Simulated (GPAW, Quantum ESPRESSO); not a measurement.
# Core-hole calculation of the C K edge in TaC (Fm-3m), part 3 of 4

Aim: the C K edge of TaC (Fm-3m) by two routes, a Lanczos recursion (XSpectra) and a sum over empty bands (GPAW), to see which features are robust.

Quantum ESPRESSO 7.5 and GPAW 26.7.0; core-hole supercells, plane-wave PAW LDA.

So far. Step 8 (Spectrum with XCH, C atom 2 (Quantum ESPRESSO)): The total-energy difference is 286.15 eV. One term is added: -6.67 eV, since the hole is spin-paired here and a spin-polarised one costs that much less in the free atom (computed apart). The photon energy is then 279.48 eV. The functional leaves an error in such absolute values: in the free atom LDA prices this hole 2.9 eV below PBE (computed apart), and PBE is itself good to a few eV.

The database entry behind the starting cell differs from later determinations by our own check (0.1 to 0.3 % short, probably kX units), so it need not match the best structure at ambient conditions.

### Step 9. Another broadening

Level of this step: X-ray absorption near-edge structure, plane-wave PAW LDA, one-electron final states by a Lanczos continued fraction (Quantum ESPRESSO).

The final state's lifetime shortens with energy, so measured features broaden above the edge; the saved Lanczos coefficients are redrawn with a width that grows.

File xspectra_plot.in:

```
&input_xspectra
   calculation='xanes_dipole', edge='K'
   prefix='x', outdir='tmp', xiabs=2, xe0=19.7591
   xonly_plot=.true., x_save_file='xanes.sav'
   xniter=3000, xcheck_conv=20, xerror=0.005
   xcoordcrys=.false., xepsilon(1)=1, xepsilon(2)=0, xepsilon(3)=0
/
&plot
   xnepoint=413, xemin=-10, xemax=45, terminator=.true., cut_occ_states=.true.
   gamma_mode='variable', gamma_energy(1)=4, gamma_energy(2)=25, gamma_value(1)=0.3, gamma_value(2)=2.5
/
&pseudos
   filecore='../C.wfc'
/
&cut_occ
   cut_desmooth=0.1, cut_stepl=0.05, cut_stepu=0.05, cut_ierror=1e-5
/
5 5 5 0 0 0
```

Launch:

```bash
> OMP_NUM_THREADS=1 xspectra.x -in xspectra_plot.in > xspectra_plot.out
```

Numbers of over 12 decimals in the logs are rounded to 6 here.

Output:

```text
     [... banner and references ...]
Reading input_file
     -------------------------------------------------------------------------

     calculation: xanes_dipole

     xonly_plot: TRUE
        => only the spectrum plot

     main plot parameters:
        cut_occ_states: TRUE
        gamma_mode:  variable
        -> first, constant up to point ( 4.00, 0.30) [eV]
        -> then, linear up to point (25.00, 2.50) [eV]
        -> finally, constant up to xemax
        xemin [eV]: -10.00
        xemax [eV]:  45.00
        xnepoint:  413
[...]
xemin [eV]: -10.00
        xemax [eV]:  45.00
        xnepoint:  413
        energy-dependent broadening parameter:
         -> first, constant up to point ( 4.00, 0.30) [eV]
         -> then, linear up to point (25.00, 2.50) [eV]
         -> finally, constant up to xemax
        Core level energy [eV]:  -284.2
         (from electron binding energy of neutral atoms in X-ray data booklet)

     Cross-section successfully written in xanes.dat

     -------------------------------------------------------------------------
                                END JOB XSpectra
     -------------------------------------------------------------------------
[key lines of the parts left out:]
Fermi level [eV]:  20.1188
```

The job ended after 2.2 s (1 MPI rank of Arm Neoverse V1, shared host; peak memory 0.05 GiB).

With a Lorentzian half width 0.3 eV up to 4 eV, rising linearly to 2.5 eV at 25 eV, the maxima are 3.1 eV (1.64) and 9.1 eV (1.64).

### Step 10. Ground state of the crystal (GPAW)

The second program starts from its own ground state, on the same cell and functional.

File scf.py:

```python
import numpy as np
from ase import Atoms
from ase.parallel import parprint, paropen
from gpaw import GPAW, PW, FermiDirac, Mixer, MixerDif, setup_paths
from gpaw.test import gen
setup_paths.insert(0, '.')
gen('C', name='nch1s', xcname='LDA', corehole=(1, 0, 0), write_xml=True)
from gpaw.mpi import world
world.barrier()

atoms = Atoms('TaC',
    cell=[[0, 2.223, 2.223],
     [2.223, 0, 2.223],
     [2.223, 2.223, 0]],
    scaled_positions=[[0, 0, 0],
     [0.5, 0.5, 0.5]],
    pbc=True)
atoms.calc = calc = GPAW(legacy_gpaw=True, mode=PW(500, force_complex_dtype=True), xc='LDA', setups={1: 'nch1s'},
    kpts={'size': (10, 10, 10), 'gamma': True}, occupations=FermiDirac(0.05),
    charge=0, mixer=Mixer(0.1, 5, 50), maxiter=150,
    convergence={'density': 0.0001, 'eigenstates': 1e-6}, txt='scf.txt')
energy = atoms.get_potential_energy() + calc.get_reference_energy()
ef = calc.get_fermi_level()
out = dict(energy=energy, fermi=ef, forces=atoms.get_forces().tolist())
parprint(f'all-electron energy {energy:.4f} eV, Fermi level {ef:.4f} eV')
ev = np.array([[calc.get_eigenvalues(k, s) for k in range(len(calc.get_ibz_k_points()))] for s in range(calc.get_number_of_spins())])
out['homo'], out['lumo'], out['counts'] = ev[ev < ef].max(), ev[ev > ef].min(), sorted(set((ev < ef).sum((0, 2)).tolist()))
out['filled'] = (ev[:, 0] < ef).sum(1).tolist()
import json
with paropen('out.json', 'w') as f:
    json.dump(out, f)
```

Launch:

```bash
> OMP_NUM_THREADS=1 mpirun -n 4 gpaw python scf.py
```

Output:

```text
Input parameters:
  convergence: {density: 0.0001,
                eigenstates: 1e-06}
  kpts: {gamma: True,
         size: (10, 10, 10)}
  maxiter: 150
  mixer: {backend: pulay,
          beta: 0.1,
          method: separate,
          nmaxold: 5,
          weight: 50}
  mode: {ecut: 500.0,
         force_complex_dtype: True,
         name: pw}
  occupations: {fixmagmom: False,
                name: fermi-dirac,
[...]
2s(2) :    -0.501207     1.045313
*s    :     0.498793
2p(2) :    -0.198967     0.954320
*p    :     0.801033
*d    :     0.000000
--------------------------------

Diagonalizing with gridspacing h=0.050

state   all-electron     PAW
-------------------------------
2s:      -0.501207    -0.501829
2p:      -0.198967    -0.199729
*d:                    0.045938
*f:                    0.074849
-------------------------------
all-electron energy -424963.5847 eV, Fermi level 13.8013 eV
[key lines of the parts left out:]
Converged after 11 iterations.
Dipole moment: (-0.000000, -0.000000, -0.000000) |e|*Ang
Free energy:    -22.463749
Fermi level: 13.80129
```

The mesh shows no gap, so the system is treated as a metal and the core electron is put at the Fermi level (neutral cell).

### Step 11. Spectrum without a core hole, C atom 2 (GPAW)

This cheap baseline ignores the attraction of the hole: it shows the absorber's empty states as they are in the ground state. The data set with a hole of occupation 0 only carries the core orbital.

File xas.py:

```python
import numpy as np
from ase import Atoms
from ase.parallel import parprint, paropen
from gpaw import GPAW, PW, FermiDirac, Mixer, MixerDif, setup_paths
from gpaw.test import gen
setup_paths.insert(0, '.')
gen('C', name='nch1s', xcname='LDA', corehole=(1, 0, 0), write_xml=True)
from gpaw.mpi import world
world.barrier()

atoms = Atoms('TaC',
    cell=[[0, 2.223, 2.223],
     [2.223, 0, 2.223],
     [2.223, 2.223, 0]],
    scaled_positions=[[0, 0, 0],
     [0.5, 0.5, 0.5]],
    pbc=True)
atoms.calc = calc = GPAW(legacy_gpaw=True, mode=PW(500, force_complex_dtype=True), xc='LDA', setups={1: 'nch1s'},
    kpts={'size': (13, 13, 13), 'gamma': True}, occupations=FermiDirac(0.1),
    charge=0, mixer=Mixer(0.1, 5, 50), maxiter=150,
    convergence={'density': 0.0001, 'eigenstates': 1e-6}, txt='scf.txt')
energy = atoms.get_potential_energy() + calc.get_reference_energy()
ef = calc.get_fermi_level()
out = dict(energy=energy, fermi=ef, forces=atoms.get_forces().tolist())
parprint(f'all-electron energy {energy:.4f} eV, Fermi level {ef:.4f} eV')
ev = np.array([[calc.get_eigenvalues(k, s) for k in range(len(calc.get_ibz_k_points()))] for s in range(calc.get_number_of_spins())])
out['homo'], out['lumo'], out['counts'] = ev[ev < ef].max(), ev[ev > ef].min(), sorted(set((ev < ef).sum((0, 2)).tolist()))
out['filled'] = (ev[:, 0] < ef).sum(1).tolist()

from ase.units import Ha
from gpaw.xas import dipole_matrix_elements
nb = int(calc.get_number_of_electrons() / 2) + 21
top = nb
nscf = calc.fixed_density(kpts={'size': (12, 12, 12), 'gamma': True},
    convergence={'eigenstates': 1.0}, txt='nscf.txt')
nscf.diagonalize_full_hamiltonian(nbands=nb)
cell = atoms.cell.array
ops = [cell.T @ U.T @ np.linalg.inv(cell.T) for U in nscf.wfs.kd.symmetry.op_scc]
E = np.arange(-25, 34, 0.1)
fwhm = np.interp(E, [4, 25], [0.9, 3.5])
Y, X, zero, highest = 0, 0, 1e9, 1e9
for spin in range(nscf.get_number_of_spins()):
    wfs = nscf.wfs
    mine = wfs.bd.get_slice()  # this rank's bands
    A = dipole_matrix_elements(wfs.setups[1])
    eps = np.zeros((wfs.kd.nibzkpts, nb))
    d = np.zeros((3, A.shape[1], wfs.kd.nibzkpts, nb), complex)
    for kpt in wfs.kpt_u:
        if kpt.s == spin and 1 in kpt.P_ani:
            eps[kpt.k, mine] = kpt.eps_n * Ha
            d[:, :, kpt.k, mine] = (kpt.weight * wfs.nspins / 2) ** 0.5 * np.inner(A, kpt.P_ani[1])
    world.sum(eps)
    world.sum(d)
    T = np.einsum('amkn,bmkn->abkn', d, d.conj()).real
    T = sum(np.einsum('ai,ijkn,bj->abkn', R, T, R) for R in ops) / len(ops)
    empty = eps > ef
    zero, highest = min(zero, eps[empty].min()), min(highest, eps[:, top - 1].min())
    lines = [(eps, T, empty)] if spin == 0 else lines + [(eps, T, empty)]
for eps, T, empty in lines:
    f = np.einsum('aakn->akn', T).reshape(3, -1)
    x = eps.ravel() - zero
    w = np.interp(x, E, fwhm) / 2.35482
    g = np.exp(-0.5 * ((E[:, None] - x) / w) ** 2) / (w * (2 * np.pi) ** 0.5)
    Y = Y + (f * empty.ravel()) @ g.T
    X = X + (f * ~empty.ravel()) @ g.T
out.update(E=E.round(2).tolist(), xas=Y.tolist(), xes=X.tolist(), zero=zero, valid=highest - zero, nk=len(eps), nb=nb)
for i in range(0, len(E), 10):
    parprint(f'{E[i]:7.2f}', *(f'{v:10.3e}' for v in Y[:, i]))
import json
with paropen('out.json', 'w') as f:
    json.dump(out, f)
```

Launch:

```bash
> OMP_NUM_THREADS=1 mpirun -n 4 gpaw python xas.py
```

Output:

```text
Input parameters:
  convergence: {density: 0.0001,
                eigenstates: 1e-06}
  kpts: {gamma: True,
         size: (13, 13, 13)}
  maxiter: 150
  mixer: {backend: pulay,
          beta: 0.1,
          method: separate,
          nmaxold: 5,
          weight: 50}
  mode: {ecut: 500.0,
         force_complex_dtype: True,
         name: pw}
  occupations: {fixmagmom: False,
                name: fermi-dirac,
[...]
*p    :     0.801033
*d    :     0.000000
--------------------------------

Diagonalizing with gridspacing h=0.050

state   all-electron     PAW
-------------------------------
2s:      -0.501207    -0.501829
2p:      -0.198967    -0.199729
*d:                    0.045938
*f:                    0.074849
-------------------------------
all-electron energy -424963.5781 eV, Fermi level 13.8758 eV
[...]
32.00  3.013e-04  3.013e-04  3.013e-04
  33.00  2.199e-04  2.199e-04  2.199e-04
[key lines of the parts left out:]
Converged after 11 iterations.
Dipole moment: (-0.000000, -0.000000, -0.000000) |e|*Ang
Free energy:    -22.464627
Fermi level: 13.87585
```

The C K spectrum, C atom 2, no core hole (energy from the lowest empty level; intensity scaled to a mean of 1 over the first 20 eV):

```csv
E (eV),intensity
-2.0,0.00
-0.5,0.04
1.0,0.75
2.5,1.02
4.0,1.34
5.5,0.64
7.0,0.78
8.5,1.09
10.0,1.68
11.5,1.67
13.0,1.88
14.5,0.98
16.0,0.64
17.5,0.50
19.0,0.25
20.5,0.28
22.0,0.30
23.5,0.30
25.0,0.41
26.5,0.49
28.0,0.72
29.5,1.12
31.0,1.21
```

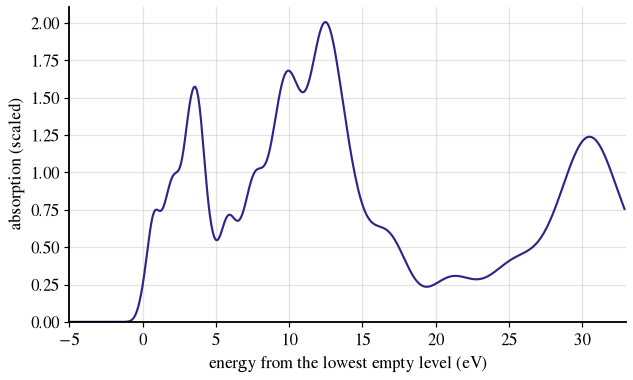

The C K edge, C atom 2, no core hole: main maxima at 3.6, 10.0 and 12.5 eV.

Main maxima below 24 eV (height): 3.6 eV (1.57), 5.9 eV (0.72), 10.0 eV (1.68) and 12.5 eV (2.01). 

The same matrix elements for filled bands give the C K emission of C atom 2 (ground-state approximation; energy from the lowest empty level, largest value 1):

```
E (eV)  emission
 -24.0      0.00
 -22.5      0.00
 -21.0      0.00
 -19.5      0.00
 -18.0      0.00
 -16.5      0.00
 -15.0      0.00
 -13.5      0.00
 -12.0      0.01
 -10.5      0.00
  -9.0      0.00
  -7.5      0.13
  -6.0      0.27
  -4.5      0.85
  -3.0      0.22
  -1.5      0.16
   0.0      0.09
   1.5      0.00
   3.0      0.00
```

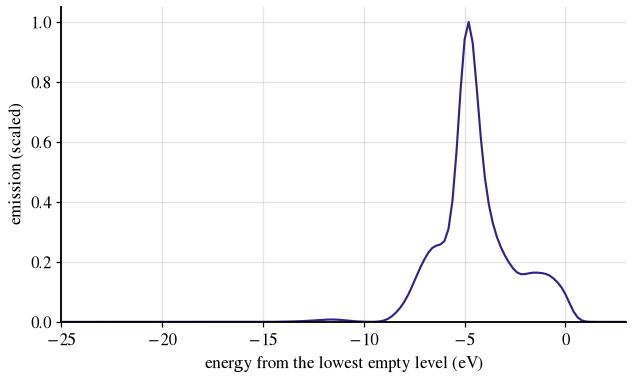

X-ray emission from the filled bands.

Emission maxima: -4.8 eV (1.00).

### Step 12. Reference energy of the supercell (GPAW)

Total energies of two programs can't be mixed, so the cell and mesh of GPAW's hole run get a reference energy of their own.

Changes to scf.py since step 10:

```diff
@@ -10,11 +10,35 @@
 
-atoms = Atoms('TaC',
-    cell=[[0, 2.223, 2.223],
-     [2.223, 0, 2.223],
-     [2.223, 2.223, 0]],
+atoms = Atoms('Ta13C13',
+    cell=[[-2.223, 6.669, 0],
+     [6.669, 0, 2.223],
+     [0, -2.223, -6.669]],
     scaled_positions=[[0, 0, 0],
-     [0.5, 0.5, 0.5]],
+     [0.38461538, 0.46153846, 0.15384615],
+     [0.15384615, 0.38461538, 0.46153846],
+     [0.46153846, 0.15384615, 0.38461538],
+     [0.76923077, 0.92307692, 0.30769231],
+     [0.23076923, 0.07692308, 0.69230769],
+     [0.53846154, 0.84615385, 0.61538462],
+     [0.07692308, 0.69230769, 0.23076923],
+     [0.84615385, 0.61538462, 0.53846154],
+     [0.69230769, 0.23076923, 0.07692308],
+     [0.30769231, 0.76923077, 0.92307692],
+     [0.61538462, 0.53846154, 0.84615385],
+     [0.92307692, 0.30769231, 0.76923077],
+     [0.26923077, 0.42307692, 0.80769231],
+     [0.65384615, 0.88461538, 0.96153846],
+     [0.42307692, 0.80769231, 0.26923077],
+     [0.73076923, 0.57692308, 0.19230769],
+     [0.03846154, 0.34615385, 0.11538462],
+     [0.5, 0.5, 0.5],
+     [0.80769231, 0.26923077, 0.42307692],
+     [0.34615385, 0.11538462, 0.03846154],
+     [0.11538462, 0.03846154, 0.34615385],
+     [0.96153846, 0.65384615, 0.88461538],
+     [0.57692308, 0.19230769, 0.73076923],
+     [0.88461538, 0.96153846, 0.65384615],
+     [0.19230769, 0.73076923, 0.57692308]],
     pbc=True)
-atoms.calc = calc = GPAW(legacy_gpaw=True, mode=PW(500, force_complex_dtype=True), xc='LDA', setups={1: 'nch1s'},
-    kpts={'size': (10, 10, 10), 'gamma': True}, occupations=FermiDirac(0.05),
+atoms.calc = calc = GPAW(legacy_gpaw=True, mode=PW(500, force_complex_dtype=True), xc='LDA', setups={13: 'nch1s'},
+    kpts={'size': (4, 4, 4), 'gamma': True}, occupations=FermiDirac(0.1),
     charge=0, mixer=Mixer(0.1, 5, 50), maxiter=150,
```

Launch:

```bash
> OMP_NUM_THREADS=1 mpirun -n 4 gpaw python scf.py
```

Output:

```text
Input parameters:
  convergence: {density: 0.0001,
                eigenstates: 1e-06}
  kpts: {gamma: True,
         size: (4, 4, 4)}
  maxiter: 150
  mixer: {backend: pulay,
          beta: 0.1,
          method: separate,
          nmaxold: 5,
          weight: 50}
  mode: {ecut: 500.0,
         force_complex_dtype: True,
         name: pw}
  occupations: {fixmagmom: False,
                name: fermi-dirac,
[...]
2s(2) :    -0.501207     1.045313
*s    :     0.498793
2p(2) :    -0.198967     0.954320
*p    :     0.801033
*d    :     0.000000
--------------------------------

Diagonalizing with gridspacing h=0.050

state   all-electron     PAW
-------------------------------
2s:      -0.501207    -0.501829
2p:      -0.198967    -0.199729
*d:                    0.045938
*f:                    0.074849
-------------------------------
all-electron energy -5524526.4072 eV, Fermi level 13.8635 eV
[key lines of the parts left out:]
Converged after 29 iterations.
Dipole moment: (-0.000000, -0.000000, -0.000000) |e|*Ang
Free energy:   -291.964641
Fermi level: 13.86347
```

Reference energy: -5524526.407 eV with the cores included.

[end of part 3 of 4]

[Banner, clock and machine lines of the logs are left out without a mark of their own.]

[Logs are printed without paths, hosts, clocks, repeated set-up lines and the standing remarks that a program may print on its own settings, such as how far it seeks lower states.]

[Hosts, paths, dates, database ids (printed as entryN), source tags and the programs' standing remarks are cut or masked in the printed files.]

[Lists of maxima count a maximum above −3 eV only where it reaches 4 % of the highest in the window and stands out from its surroundings by 2 % of it (1.5 % where it reaches 55 %); shoulders and weaker maxima are passed over, and of the rest the first, up to two pre-edge ones and the few strongest are named.]
